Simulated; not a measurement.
# Charge states of C_N in GaN

C on an N site (C_N) in GaN (P6₃mc), in a supercell of 128 atoms. The energies are PBEsol results of an electronic-structure code. Formation energies are given with chemical potentials of the pure elements. For N that is the N-rich limit. Other conditions shift all charge states alike, by an amount that depends on the compounds of C too. The solid line is the lowest formation energy, dotted lines continue each charge state, and the slope is the charge.

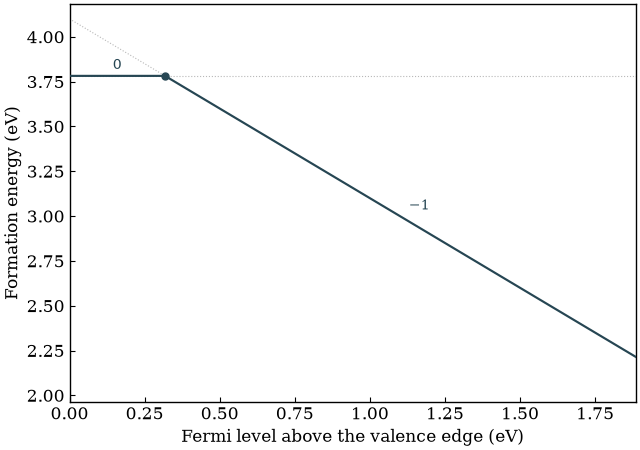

From the valence edge to the conduction edge the lowest charge state goes 0 → −1. The transition level is ε(0/−1) = 0.32 eV, counted from the valence edge.

Charge states from +1 to −1 were run. In charge state +1 carriers would sit in a band of the host, so it is left out. The corrections for finite cell size reach 0.17 eV. PBEsol gives a gap of 1.89 eV, probably less than the measured one, and it can misplace deep levels by several tenths of an eV. C is taken from the pure element. If one of its compounds is more stable under these conditions, the defect costs more, by the same amount in every charge state.

Values given without a source come from calculations.

Wall times in the study that this comes from, which may hold more runs than are used here, on shared hosts:

| run | level | formula | atoms | charge | k-mesh | cutoff | hardware | runs | wall time |
| --- | --- | --- | --- | --- | --- | --- | --- | --- | --- |
| DFPT phonons | PBEsol | GaN | 4 | 0 | 9×9×5 | 420 eV | 32 threads of Arm Neoverse V2 | 1 | 12 s |
| relaxation of atoms | PBEsol | GaN | 128 | 0 | 1×1×1 | 420 eV | 1 × NVIDIA GB200 (shared by up to 2 runs) with 32 threads of Arm Neoverse V2 | 2 | 2.7 to 4.4 s each |
| SCF | PBEsol | GaN | 4 | 0 | 10×10×6 | 420 eV | 32 threads of Arm Neoverse V2 | 1 | 0.44 s |
| SCF | PBEsol | GaN | 128 | 0 | 1×1×1 | 420 eV | 1 × NVIDIA GB200 (shared by up to 2 runs) with 32 threads of Arm Neoverse V2 | 2 | 1.6 to 1.9 s each |
| relaxation of atoms | PBEsol | Ga64CN63 | 128 | -1 to +1 | 1×1×1 | 420 eV | 1 × NVIDIA GB200 (shared by up to 2 runs) with 32 threads of Arm Neoverse V2 | 2 | 7 to 12 s each |
| relaxation of atoms | PBEsol, spin-polarised | Ga64CN63 | 128 | 0 to +1 | 1×1×1 | 420 eV | 1 × NVIDIA GB200 (shared by up to 2 runs) with 32 threads of Arm Neoverse V2 | 2 | 15 s each |
| relaxation of atoms | PBEsol | GaN | 16 | 0 | 2×2×2 | 420 eV | 32 threads of Arm Neoverse V2 | 1 | 1.4 s |
| SCF, from a saved state | PBEsol | Ga64CN63 | 128 | -1 to +1 | 2×2×2 | 420 eV | 1 × NVIDIA GB200 (shared by up to 2 runs) with 32 threads of Arm Neoverse V2 | 2 | 7.3 to 7.9 s each |
| SCF and fields at the nuclei, from a saved state | PBEsol, spin-polarised | Ga64CN63 | 128 | 0 to +1 | 2×2×2 | 420 eV | 1 × NVIDIA GB200 (shared by up to 2 runs) with 32 threads of Arm Neoverse V2 | 2 | 17 to 18 s each |
| SCF and bands | PBEsol | GaN | 16 | 0 | 4×4×4 | 420 eV | 32 threads of Arm Neoverse V2 | 1 | 7.6 s |
| place-levels (post-processing) | PBEsol | Ga64CN63 | 128 | 0 | – | – | 32 threads of Arm Neoverse V2 | 1 | 0.36 s |

Each time is that of one step. Some steps read the files of earlier runs, which need not all be listed here.
